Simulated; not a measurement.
## Run report: C₂H₆AlClO, single-point calculation

System: C₂H₆AlClO.
Method: RKS B2GP-PLYP/aug-pcseg-2.

The geometry comes from this level: PBE0-D4/def2-TZVP. Figures and captions count atoms from 1; the log counts them from 0 in places.

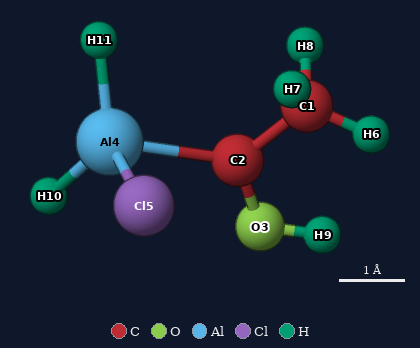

Fig. 1: The structure as given in the input (ball-and-stick view, seen at a tilt; atoms are numbered from 1 in the order of the input). Sticks mark near contacts.

### The input
```yaml
crystal:
  periodic: [false, false, false]
  atoms:
    - {symbol: C, position_ang: [-0.676685, 1.069001, -0.537312]}
    - {symbol: C, position_ang: [0.081516, -0.189097, -0.454451]}
    - {symbol: O, position_ang: [0.742160, -0.542000, -1.498716]}
    - {symbol: Al, position_ang: [0.304460, -1.228711, 1.329828]}
    - {symbol: Cl, position_ang: [1.795812, 0.295984, 1.818554]}
    - {symbol: H, position_ang: [-0.447974, 1.680322, -1.418622]}
    - {symbol: H, position_ang: [-0.523931, 1.643173, 0.378606]}
    - {symbol: H, position_ang: [-1.739105, 0.793867, -0.546093]}
    - {symbol: H, position_ang: [0.704664, 0.120049, -2.215165]}
    - {symbol: H, position_ang: [0.898260, -2.675853, 1.056923]}
    - {symbol: H, position_ang: [-1.073775, -1.023738, 2.106948]}
basis:
  gaussian: {orbitals: aug-pcseg-2, point_charges: [{charge: 0.50, position_ang: [5.978, -0.305, 0.467]}]}
hamiltonian: {xc: {name: B2GP-PLYP}}
output: {forces: true}
```

Command:
```bash
dft run in.yaml --threads 4 --pin off --events-out ev --progress --plain --max-ram 10444MiB
```

### The program's output
```
Functional definition: B2GP-PLYP
  name "B2GP-PLYP"
  cite "Karton, Tarnopolsky, Lamère, Schatz & Martin, J. Phys. Chem. A 112, 12868 (2008) doi:10.1021/jp801805p"
  cite "Becke, Phys. Rev. A 38, 3098 (1988) doi:10.1103/PhysRevA.38.3098"
  cite "Lee, Yang & Parr, Phys. Rev. B 37, 785 (1988) doi:10.1103/PhysRevB.37.785"
  parameter a = 0.65
  parameter c = 0.36
  exchange = (1 - a)*b88_x + a*exact_x
  correlation = (1 - c)*lyp_c + c*(mp2_os + mp2_ss)
2309 factors; integrals over basis functions are off by at most 8.8e-4 eV
mean field evaluation 1: about -23315.0868 eV, gradient 4.0e1 eV
mean field evaluation 2: about -23315.1818 eV, gradient 4.0e1 eV
mean field evaluation 4: about -23318.6481 eV, gradient 4.2e0 eV
mean field evaluation 8: about -23318.6876 eV, gradient 2.8e-1 eV
mean field evaluation 16: about -23318.6878 eV, gradient 4.2e-4 eV
mean field -23318.68781425 eV, -856.9459711994 hartree, gradient 3.4e-6 eV, S^2 0.000000; 0 other end points of the search recorded, 0 dependent functions left out
13 core orbitals not correlated: weight in the atoms' cores, before any rotation towards them, 1.000 or more for the frozen orbitals, at most 0.000 for the correlated occupied ones
reference -23318.68796926 eV, -856.9459768959 hartree; 15, 15 occupied and 348, 348 virtual orbitals, 2309 factors
second order -26.10148277 eV of doubles, -0.00000000 eV of singles
the calculation of the forces begins
Total energy: -23328.08450306 eV, -857.2912931438 hartree
Atom 0 at    -0.676685     1.069001    -0.537312 Å, force    -0.157170     0.216457     0.022473 eV/Å
Atom 1 at     0.081516    -0.189097    -0.454451 Å, force    -0.169632     0.031300     0.075428 eV/Å
Atom 2 at     0.742160    -0.542000    -1.498716 Å, force     0.164619     0.095037    -0.318463 eV/Å
Atom 3 at     0.304460    -1.228711     1.329828 Å, force    -0.288533    -0.244054     0.072103 eV/Å
Atom 4 at     1.795812     0.295984     1.818554 Å, force     0.271411     0.066693     0.081914 eV/Å
Atom 5 at    -0.447974     1.680322    -1.418622 Å, force    -0.039698    -0.121133     0.146044 eV/Å
Atom 6 at    -0.523931     1.643173     0.378606 Å, force    -0.030186    -0.085003    -0.162672 eV/Å
Atom 7 at    -1.739105     0.793867    -0.546093 Å, force     0.168220     0.039022    -0.007946 eV/Å
Atom 8 at     0.704664     0.120049    -2.215165 Å, force    -0.049869    -0.150585     0.104530 eV/Å
Atom 9 at     0.898260    -2.675853     1.056923 Å, force    -0.000314     0.175476     0.020619 eV/Å
Atom 10 at    -1.073775    -1.023738     2.106948 Å, force     0.209784    -0.016340    -0.091768 eV/Å
Dipole moment:    -0.698508     0.605299    -1.278844 e Å
```

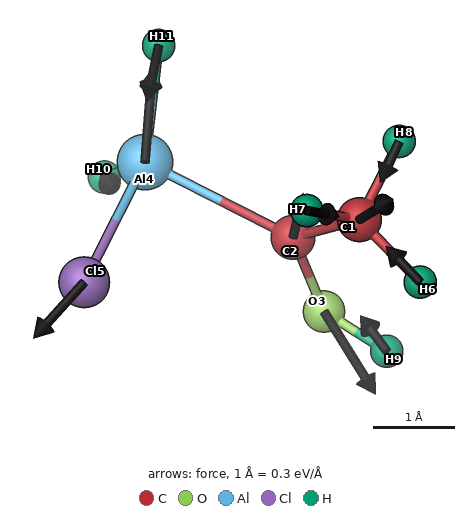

Fig. 2: Forces on the atoms as black arrows (ball-and-stick view, seen at a tilt; atoms are numbered from 1 in the order of the input). The largest act on Al4 (0.38 eV/Å); O3 (0.37 eV/Å); Cl5 (0.29 eV/Å); C1 (0.27 eV/Å), among others. The geometry is not a stationary point of this energy.

### Summary

- outcome: converged
- total energy: −23328.0845 eV
- mean-field energy: −23318.6880 eV
- SCF solution under orbital rotations: stable
- largest force (length of the vector): 0.385 eV/Å
- dipole moment: 7.58 D
- hardware: 4 threads of Arm Neoverse V1, 23 GiB of memory available, shared host
- wall time: 47 s (CPU time 3 min)
- peak memory: 2 GiB
